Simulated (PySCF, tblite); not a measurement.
# Acetaldehyde (C₂H₄O): isotopologues and vibrational averages

Aim: rotational constants, zero-point energies and shieldings of isotopologues of Acetaldehyde (C₂H₄O) (`CC=O`).

Programs: PySCF 2.14.0 with density-fitted response routines of our own, and tblite 0.8.0. All values are computed, except where a source is named. Atoms count from 0 throughout.

**What is known from experiment.**

Acetaldehyde has been measured as a gas and as a molecule held in cold ices. Rotational constants have been determined for the doubly deuterated species CHD₂CHO in its ground vibrational state, by millimetre and submillimetre spectroscopy of low-pressure gas at room temperature. For the Out configuration, of $C_1$ symmetry, $A = 45141.6390(39)$, $B = 9176.20044(90)$ and $C = 8187.14615(81)$ MHz; for the higher-energy In configuration, of $C_s$ symmetry, $A = 47940.4115(57)$, $B = 8778.6906(14)$ and $C = 8175.0645(13)$ MHz [1].

In the singly deuterated species CH₂DCHO, the Out configuration lies above the In configuration by $15.55866(4)$ cm$^{-1}$, a value quoted from earlier work [1]. This is purely a difference in zero-point energy: a static calculation gives the two configurations the same energy.

The infrared bands come from ices, so the surroundings may shift them from their gas-phase positions. The C=O stretch lies at $1732.2$ cm$^{-1}$ in CO ice at 15 K [2], and at $1728$ cm$^{-1}$ for acetaldehyde formed in ultraviolet-irradiated CO:CH₄ ice, where a contribution from formaldehyde was assumed to be absent because none was seen on desorption [4]. In CH₃CH¹⁸O, formed in a reactive ice at 10 K, it lies at $1677$ cm$^{-1}$ [3], mainly because of the heavier oxygen.

The band of the symmetric CH₃ deformation mixed with CH wagging is at $1349.4$ cm$^{-1}$ in CO ice at 15 K [2]. In CH₃CH¹⁸O the CH₃ deformation is at $1351$ cm$^{-1}$ and the C–C stretch at $1133$ cm$^{-1}$, both within 1 cm$^{-1}$ of their positions in the main isotopologue [3].

In photoionisation mass spectrometry of the gas formed during CO₂ hydrogenation over activated CuFeO₂, the signal at $m/z = 44$ has an inflection at a photon energy of $10.25$ eV, assigned to acetaldehyde after other species of that mass were excluded [5]. The inflection served to identify the molecule and is not a precise ionisation energy.

Sources

[1] "Millimetre and sub-millimetre spectroscopy of doubly deuterated acetaldehyde (CHD2CHO) and first detection towards IRAS 16293-2422" (2023, arXiv:2301.06315)
[2] "Infrared spectra of complex organic molecules in astronomically relevant ice matrices. I. Acetaldehyde, ethanol, and dimethyl ether" (2017, arXiv:1712.04796)
[3] "Formation of complex molecules in translucent clouds: Acetaldehyde, vinyl alcohol, ketene, and ethanol via nonenergetic processing of C2H2 ice" (2020, arXiv:2002.06971)
[4] "Formation of NH2CHO and CH3CHO upon UV photoprocessing of interstellar ice analogs" (2020, arXiv:2004.01151)
[5] "Ambient-pressure hydrogenation of CO2 into long-chain olefins" (2022, doi:10.1038/s41467-022-29971-5)

This is context; the session makes no direct comparison.

## 1. The molecule as given

7 atoms, charge 0, multiplicity 1; geometry from: force field or distance geometry start.

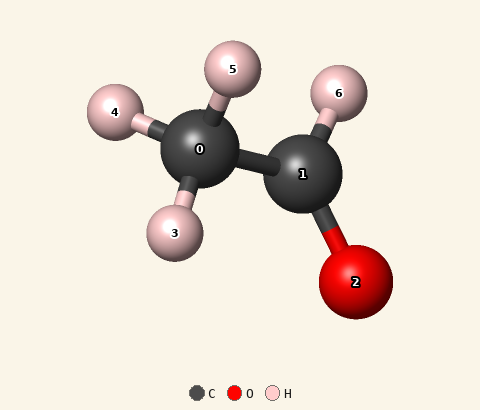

The starting geometry (carbon dark grey, oxygen red, hydrogen pink), atoms numbered.

## 2. GFN2-xTB relaxation, lowest of a short conformer search

The job: settings as JSON, then the geometry in Å.

```
{"job": {"xc": "GFN2-xTB", "basis": "xTB", "kind": "relax"}, "charge": 0, "multiplicity": 1}
C     -0.626600    -0.116200    -0.007500
C      0.812900     0.142900    -0.057700
O      1.656700    -0.805000    -0.033700
H     -0.820000    -1.163000    -0.029100
H     -1.119400     0.373300    -0.885400
H     -1.032600     0.395500     0.922000
H      1.142300     1.192100    -0.016700
```

On the command line:

```console
> OMP_NUM_THREADS=1 python ens_run.py task.json out
```

One launch serves the whole session.

The program printed:

```text
step      E/eV     max force
  0    -281.56086    4.828
  1    -281.63053    6.074
  2    -281.79205    1.118
  3    -281.80473    0.341
  4    -281.81042    0.301
  5    -281.81321    0.321
  6    -281.81593    0.165
  7    -281.81744    0.147
  8    -281.81867    0.129
  9    -281.81918    0.077
 10    -281.81950    0.060
 11    -281.81979    0.088
 12    -281.82007    0.086
 13    -281.82022    0.043
 14    -281.82029    0.021
 15    -281.82031    0.017
 16    -281.82032    0.013
 17    -281.82033    0.008
 18    -281.82033    0.008
 19    -281.82033    0.006
 20    -281.82033    0.002
```

The energy fell by 0.259 eV, and the atoms moved 0.04 Å (root mean square).

## 3. Tight optimisation and Hessian

The job: settings as JSON, then the geometry in Å.

```
{"job": {"xc": "PBE0", "basis": "pcSseg-1", "grid": 2, "temperatures": [300, 1000], "kind": "geom"}, "charge": 0, "multiplicity": 1}
C     -0.635429    -0.102865    -0.002584
C      0.844271     0.110029    -0.033101
O      1.673158    -0.753752    -0.052960
H     -0.873176    -1.163111    -0.007604
H     -1.084960     0.383647    -0.866351
H     -1.045856     0.365313     0.890391
H      1.135327     1.180357    -0.036101
```

The program printed:

```text
step   0  E = -4180.6418442 eV  max force = 0.33944
step   1  E = -4180.6501311 eV  max force = 0.09034
step   2  E = -4180.6502451 eV  max force = 0.00423
step   3  E = -4180.6502458 eV  max force = 0.00097
step   4  E = -4180.6502458 eV  max force = 0.00097
step   5  E = -4180.6502458 eV  max force = 0.00019
harmonic wavenumbers (cm-1): 154.1 512.2 772.1 899.0 1131.5 1134.2 1364.4 1426.9 1449.1 1458.5 1857.1 2893.8 3046.1 3121.7 3173.6
```

It took 85 s on 1 thread of INTEL XEON PLATINUM 8581C at 2.30GHz, shared host; peak memory 0.42 GiB.

## 4. Displacements along the modes, parent

The job: settings as JSON, then the geometry in Å.

```
{"job": {"xc": "PBE0", "basis": "pcSseg-1", "grid": 2, "temperatures": [300, 1000], "kind": "vib", "mass_numbers": [12, 12, 16, 1, 1, 1, 1]}, "charge": 0, "multiplicity": 1}
C     -0.634540    -0.104715    -0.002495
C      0.844932     0.117472    -0.032995
O      1.667419    -0.758833    -0.056658
H     -0.864885    -1.173047    -0.005655
H     -1.100175     0.382129    -0.869109
H     -1.061632     0.368472     0.891131
H      1.162216     1.188140    -0.032529
```

The program printed:

```text
mode    cm-1    km/mol   phi_rrr   E(+)/cm-1  E(-)/cm-1
  1    154.13     0.37       3.1      60.36      59.65
  2    512.19    14.10     -46.6      91.08      94.70
  3    772.14     1.53       0.0     140.66     140.72
  4    899.02     6.85     160.6     167.87     156.41
  5   1131.52    26.84     113.4     208.05     199.70
  6   1134.25     1.47       0.1     204.55     204.56
  7   1364.44    30.83    -110.4     241.92     249.95
  8   1426.87    14.71     -68.5     254.77     259.47
  9   1449.08    27.46     -20.5     260.11     261.62
 10   1458.52    17.13      -0.0     262.61     262.61
 11   1857.14   191.27     554.2     355.07     315.20
 12   2893.83   128.22    1958.3     597.13     456.72
 13   3046.09     1.03    1079.7     588.93     511.27
 14   3121.72     2.50       2.5     564.96     564.77
 15   3173.55     3.57    1310.8     622.14     528.10
```

Wall time 84 s (1 thread of INTEL XEON PLATINUM 8581C at 2.30GHz, shared host); peak memory 0.42 GiB.

## 5. Displacements along the modes, 2H at atom 4

The job: settings as JSON, then the geometry in Å.

```
{"job": {"xc": "PBE0", "basis": "pcSseg-1", "grid": 2, "temperatures": [300, 1000], "kind": "vib", "mass_numbers": [12, 12, 16, 1, 2, 1, 1]}, "charge": 0, "multiplicity": 1}
C     -0.634540    -0.104715    -0.002495
C      0.844932     0.117472    -0.032995
O      1.667419    -0.758833    -0.056658
H     -0.864885    -1.173047    -0.005655
H     -1.100175     0.382129    -0.869109
H     -1.061632     0.368472     0.891131
H      1.162216     1.188140    -0.032529
```

The program printed:

```text
mode    cm-1    km/mol   phi_rrr   E(+)/cm-1  E(-)/cm-1
  1    138.01     0.97      -4.9      44.05      44.84
  2    501.60    14.06     -40.0      89.41      92.57
  3    672.75     0.87     -34.3     120.79     123.25
  4    857.79     3.44    -112.1     150.79     158.79
  5   1093.31     2.43     -20.5     196.46     198.04
  6   1115.65    30.07    -112.7     196.77     205.04
  7   1264.05    38.78      39.7     229.50     226.65
  8   1276.72     8.17     -41.4     228.79     231.81
  9   1423.83     6.40     -31.8     255.49     257.56
 10   1441.53    22.59      67.1     262.00     257.22
 11   1856.12   195.82    -557.3     314.91     355.00
 12   2268.36     0.57   -1212.3     367.76     454.87
 13   2894.08   128.71   -1962.0     456.65     597.32
 14   3080.54     1.47    1531.4     613.26     503.26
 15   3167.26     3.29   -1257.5     528.98     619.19
```

Run time: 84 s. Hardware: 1 thread of INTEL XEON PLATINUM 8581C at 2.30GHz, shared host; peak memory 0.42 GiB.

## 6. Displacements along the modes, 13C at atom 1

The job: settings as JSON, then the geometry in Å.

```
{"job": {"xc": "PBE0", "basis": "pcSseg-1", "grid": 2, "temperatures": [300, 1000], "kind": "vib", "mass_numbers": [12, 13, 16, 1, 1, 1, 1]}, "charge": 0, "multiplicity": 1}
C     -0.634540    -0.104715    -0.002495
C      0.844932     0.117472    -0.032995
O      1.667419    -0.758833    -0.056658
H     -0.864885    -1.173047    -0.005655
H     -1.100175     0.382129    -0.869109
H     -1.061632     0.368472     0.891131
H      1.162216     1.188140    -0.032529
```

The program printed:

```text
mode    cm-1    km/mol   phi_rrr   E(+)/cm-1  E(-)/cm-1
  1    153.40     0.34      -3.0      60.06      60.77
  2    507.98    14.16     -46.1      90.32      93.91
  3    771.00     1.56      -0.0     140.52     140.46
  4    894.80     7.48    -168.8     155.35     167.40
  5   1116.65    25.54    -105.6     197.32     205.11
  6   1119.73     1.29      -0.1     201.95     201.94
  7   1364.30    30.79    -111.0     241.87     249.95
  8   1422.83    12.92     -65.1     254.18     258.64
  9   1448.83    27.75      23.6     261.69     259.95
 10   1458.03    17.27      -0.0     262.53     262.52
 11   1813.39   181.06     539.8     346.64     307.81
 12   2885.40   124.41    1948.6     595.22     455.52
 13   3046.06     0.99    1080.2     588.95     511.24
 14   3121.72     2.50       2.5     564.96     564.77
 15   3173.53     3.49    1311.3     622.15     528.08
```

Wall time 86 s (1 thread of INTEL XEON PLATINUM 8581C at 2.30GHz, shared host); peak memory 0.42 GiB.

## 7. Displacements along the modes, 2H at atom 3, 2H at atom 4, 2H at atom 5

The job: settings as JSON, then the geometry in Å.

```
{"job": {"xc": "PBE0", "basis": "pcSseg-1", "grid": 2, "temperatures": [300, 1000], "kind": "vib", "mass_numbers": [12, 12, 16, 2, 2, 2, 1]}, "charge": 0, "multiplicity": 1}
C     -0.634540    -0.104715    -0.002495
C      0.844932     0.117472    -0.032995
O      1.667419    -0.758833    -0.056658
H     -0.864885    -1.173047    -0.005655
H     -1.100175     0.382129    -0.869109
H     -1.061632     0.368472     0.891131
H      1.162216     1.188140    -0.032529
```

The program printed:

```text
mode    cm-1    km/mol   phi_rrr   E(+)/cm-1  E(-)/cm-1
  1    123.74     1.77      -3.2      32.98      33.49
  2    444.82    12.01     -37.8      79.28      82.21
  3    625.22     1.12       0.0     113.46     113.51
  4    767.61     0.26     -82.4     135.34     141.24
  5    967.57     8.11      32.6     175.55     173.13
  6   1037.19    15.48      27.7     187.73     185.76
  7   1041.81     8.52      -0.1     187.64     187.64
  8   1091.45     0.90      -0.0     197.00     197.04
  9   1156.60    50.65    -190.2     201.57     215.32
 10   1423.75    10.28     -81.8     253.86     259.54
 11   1853.28   198.35    -564.9     314.15     354.78
 12   2190.44     0.21    -629.0     372.48     417.75
 13   2310.00     1.03      -0.6     417.38     417.42
 14   2354.80     0.44     708.4     451.15     400.30
 15   2894.41   129.84   -1964.3     456.64     597.47
```

It took 82 s on 1 thread of INTEL XEON PLATINUM 8581C at 2.30GHz, shared host; peak memory 0.42 GiB.

## 8. Displacements along the modes, 2H at atom 6

The job: settings as JSON, then the geometry in Å.

```
{"job": {"xc": "PBE0", "basis": "pcSseg-1", "grid": 2, "temperatures": [300, 1000], "kind": "vib", "mass_numbers": [12, 12, 16, 1, 1, 1, 2]}, "charge": 0, "multiplicity": 1}
C     -0.634540    -0.104715    -0.002495
C      0.844932     0.117472    -0.032995
O      1.667419    -0.758833    -0.056658
H     -0.864885    -1.173047    -0.005655
H     -1.100175     0.382129    -0.869109
H     -1.061632     0.368472     0.891131
H      1.162216     1.188140    -0.032529
```

The program printed:

```text
mode    cm-1    km/mol   phi_rrr   E(+)/cm-1  E(-)/cm-1
  1    149.16     0.11      -2.8      64.75      65.48
  2    502.77    13.12      43.2      92.88      89.50
  3    684.09     0.16      -0.0     124.29     124.34
  4    851.95     3.26    -122.7     149.15     157.94
  5   1062.33     2.89      -0.1     191.38     191.39
  6   1093.35     0.37      18.5     197.79     196.17
  7   1130.61    29.43    -114.5     199.50     207.74
  8   1368.99    38.57     126.4     251.34     242.23
  9   1446.42    26.71      41.3     261.87     258.93
 10   1456.60    16.88       0.0     262.27     262.27
 11   1840.13   183.84     508.8     350.26     313.68
 12   2139.79   102.39   -1196.8     345.35     431.24
 13   3045.88     0.75   -1083.5     511.10     589.05
 14   3121.72     2.50       2.5     564.96     564.77
 15   3173.34     2.59    1315.9     622.30     527.89
```

Wall time 81 s (1 thread of INTEL XEON PLATINUM 8581C at 2.30GHz, shared host); peak memory 0.42 GiB.

## 9. Displacements along the modes, 2H at atom 3

The job: settings as JSON, then the geometry in Å.

```
{"job": {"xc": "PBE0", "basis": "pcSseg-1", "grid": 2, "temperatures": [300, 1000], "kind": "vib", "mass_numbers": [12, 12, 16, 2, 1, 1, 1]}, "charge": 0, "multiplicity": 1}
C     -0.634540    -0.104715    -0.002495
C      0.844932     0.117472    -0.032995
O      1.667419    -0.758833    -0.056658
H     -0.864885    -1.173047    -0.005655
H     -1.100175     0.382129    -0.869109
H     -1.061632     0.368472     0.891131
H      1.162216     1.188140    -0.032529
```

The program printed:

```text
mode    cm-1    km/mol   phi_rrr   E(+)/cm-1  E(-)/cm-1
  1    146.06     0.59       3.0      49.55      48.91
  2    457.82    11.74      44.9      84.86      81.39
  3    749.86     2.42       0.0     136.53     136.62
  4    880.48     1.72    -111.5     154.74     162.67
  5    994.11    21.94    -103.4     175.29     182.77
  6   1102.92     3.99       0.0     198.89     198.88
  7   1282.72     8.82      -0.1     231.01     231.06
  8   1302.49    36.47      75.3     237.73     232.17
  9   1414.46    32.01      35.1     255.98     253.40
 10   1426.44    14.81     -71.9     254.58     259.54
 11   1855.04   191.73     560.5     354.93     314.61
 12   2308.63     0.17    1204.6     461.77     375.28
 13   2893.85   128.46   -1957.5     456.75     597.10
 14   3075.51     2.63   -1308.9     509.14     603.29
 15   3121.60     2.42     -10.7     564.46     565.24
```

Run time: 81 s. Hardware: 1 thread of INTEL XEON PLATINUM 8581C at 2.30GHz, shared host; peak memory 0.42 GiB.

## 10. Displacements along the modes, 13C at atom 1, 2H at atom 4

The job: settings as JSON, then the geometry in Å.

```
{"job": {"xc": "PBE0", "basis": "pcSseg-1", "grid": 2, "temperatures": [300, 1000], "kind": "vib", "mass_numbers": [12, 13, 16, 1, 2, 1, 1]}, "charge": 0, "multiplicity": 1}
C     -0.634540    -0.104715    -0.002495
C      0.844932     0.117472    -0.032995
O      1.667419    -0.758833    -0.056658
H     -0.864885    -1.173047    -0.005655
H     -1.100175     0.382129    -0.869109
H     -1.061632     0.368472     0.891131
H      1.162216     1.188140    -0.032529
```

The program printed:

```text
mode    cm-1    km/mol   phi_rrr   E(+)/cm-1  E(-)/cm-1
  1    137.27     0.92      -4.8      44.23      45.03
  2    497.41    14.12      39.7      91.79      88.65
  3    672.34     0.87     -34.8     120.70     123.19
  4    854.39     3.75     116.3     158.32     150.01
  5   1079.53     2.36     -14.1     194.27     195.37
  6   1099.85    29.21     105.9     201.97     194.18
  7   1261.94    38.08      38.1     229.09     226.35
  8   1276.14     8.21     -47.8     228.50     231.99
  9   1421.00     5.88      39.5     257.36     254.75
 10   1440.33    21.80      69.1     261.88     256.94
 11   1812.33   186.02    -543.3     307.50     346.59
 12   2268.35     0.57    1212.3     454.87     367.75
 13   2885.63   124.84   -1951.6     455.46     595.39
 14   3080.53     1.47    1531.6     613.27     503.25
 15   3167.24     3.22   -1257.9     528.96     619.20
```

Wall time 83 s (1 thread of INTEL XEON PLATINUM 8581C at 2.30GHz, shared host); peak memory 0.42 GiB.

## 11. Vibrational averages by isotopologue

The job: settings as JSON, then the geometry in Å.

```
{"job": {"xc": "PBE0", "basis": "pcSseg-1", "grid": 2, "temperatures": [300, 1000], "kind": "iso"}, "charge": 0, "multiplicity": 1}
C     -0.634540    -0.104715    -0.002495
C      0.844932     0.117472    -0.032995
O      1.667419    -0.758833    -0.056658
H     -0.864885    -1.173047    -0.005655
H     -1.100175     0.382129    -0.869109
H     -1.061632     0.368472     0.891131
H      1.162216     1.188140    -0.032529
```

The program printed:

```text
parent
  Be/MHz 57166.117 10221.06 9161.884
  B0/MHz 56634.992 10163.702 9104.32
  ZPE/cm-1 12197.2
  <sigma>(0 K)/ppm 147.463 -18.782 -403.165 28.758 28.636 28.635 21.112
2H at atom 4
  Be/MHz 52723.672 9462.292 8645.232
  B0/MHz 52329.666 9406.42 8589.516
  ZPE/cm-1 11525.8
  <sigma>(0 K)/ppm 147.737 -18.882 -403.842 28.780 28.748 28.658 21.109
13C at atom 1
  Be/MHz 56089.349 10217.837 9131.209
  B0/MHz 55578.87 10161.327 9074.248
  ZPE/cm-1 12148.8
  <sigma>(0 K)/ppm 147.478 -18.723 -402.803 28.759 28.636 28.635 21.116
2H at atom 3, 2H at atom 4, 2H at atom 5
  Be/MHz 41998.325 8631.322 7854.682
  B0/MHz 41659.961 8580.212 7810.962
  ZPE/cm-1 10141.4
  <sigma>(0 K)/ppm 148.244 -19.041 -404.494 28.924 28.790 28.789 21.107
2H at atom 6
  Be/MHz 45336.063 10214.884 8789.538
  B0/MHz 44926.672 10159.691 8731.808
  ZPE/cm-1 11533.6
  <sigma>(0 K)/ppm 147.625 -18.595 -402.834 28.763 28.640 28.639 21.206
2H at atom 3
  Be/MHz 48887.155 9919.403 8689.189
  B0/MHz 48466.857 9863.312 8636.757
  ZPE/cm-1 11506.0
  <sigma>(0 K)/ppm 147.704 -18.836 -403.102 28.880 28.653 28.652 21.114
13C at atom 1, 2H at atom 4
  Be/MHz 51817.984 9457.509 8616.759
  B0/MHz 51439.532 9402.409 8561.593
  ZPE/cm-1 11477.1
  <sigma>(0 K)/ppm 147.752 -18.823 -403.477 28.780 28.749 28.658 21.113
```

Rotational constants (MHz) at equilibrium and in the ground state:

```csv
isotopologue,Be,B0,zero-point change (cm⁻¹)
parent,"57166.1, 10221.1, 9161.9","56635.0, 10163.7, 9104.3",0.0
2H at atom 4,"52723.7, 9462.3, 8645.2","52329.7, 9406.4, 8589.5",-671.4
13C at atom 1,"56089.3, 10217.8, 9131.2","55578.9, 10161.3, 9074.2",-48.4
"2H at atom 3, 2H at atom 4, 2H at atom 5","41998.3, 8631.3, 7854.7","41660.0, 8580.2, 7811.0",-2055.9
2H at atom 6,"45336.1, 10214.9, 8789.5","44926.7, 10159.7, 8731.8",-663.7
2H at atom 3,"48887.2, 9919.4, 8689.2","48466.9, 9863.3, 8636.8",-691.2
"13C at atom 1, 2H at atom 4","51818.0, 9457.5, 8616.8","51439.5, 9402.4, 8561.6",-720.1
```

Shieldings of the first species (ppm): at equilibrium, the vibrational parts at 0 K, and the averages:

```csv
atom,equilibrium,anharmonic,harmonic,0 K,300 K,1000 K
C0,151.55,0.02,-4.11,147.46,147.96,148.93
C1,-16.41,-0.34,-2.03,-18.78,-19.30,-21.63
O2,-391.81,-2.52,-8.83,-403.17,-406.12,-420.16
H3,29.43,-0.01,-0.67,28.76,28.73,28.52
H4,29.25,0.11,-0.72,28.64,28.63,28.50
H5,29.25,0.11,-0.72,28.63,28.63,28.49
H6,21.57,-0.11,-0.34,21.11,21.06,20.78
```

Isotope effects on the shieldings at 0 K (ppb; positive means more shielded):

```csv
atom,2H at atom 4,13C at atom 1,"2H at atom 3, 2H at atom 4, 2H at atom 5",2H at atom 6,2H at atom 3,"13C at atom 1, 2H at atom 4"
C0,274,15,781,161,241,288
C1,-100,59,-259,187,-54,-41
O2,-677,363,-1329,332,63,-311
H3,21,1,166,5,121,22
H4,112,1,154,5,17,113
H5,23,1,154,5,17,24
H6,-3,4,-6,94,1,1
```

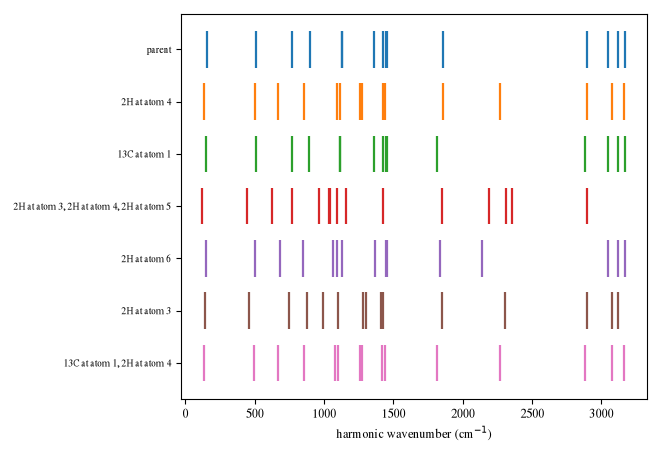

Harmonic wavenumbers of each isotopologue.

## 12. What came out

| quantity | value |
| --- | --- |
| point group | Cs |
| B0 of the first species | 56635.0, 10163.7, 9104.3 MHz |
| zero-point energy | 12197 cm⁻¹ |
| zero-point change of σ(O2) | -11.35 ppm |

Zero-point motion changes the shielding of O2 most, by -11.35 ppm. The largest secondary isotope effect is -1329 ppb on O2, 3 bonds from the change (2H at atom 3, 2H at atom 4, 2H at atom 5). The job flags a low mode; perturbation theory is less sure for low modes. Internal rotors are held in one well.

Hardware used for the timed runs behind this: one thread of Intel Xeon Platinum 8581C. The machines were shared with other jobs.
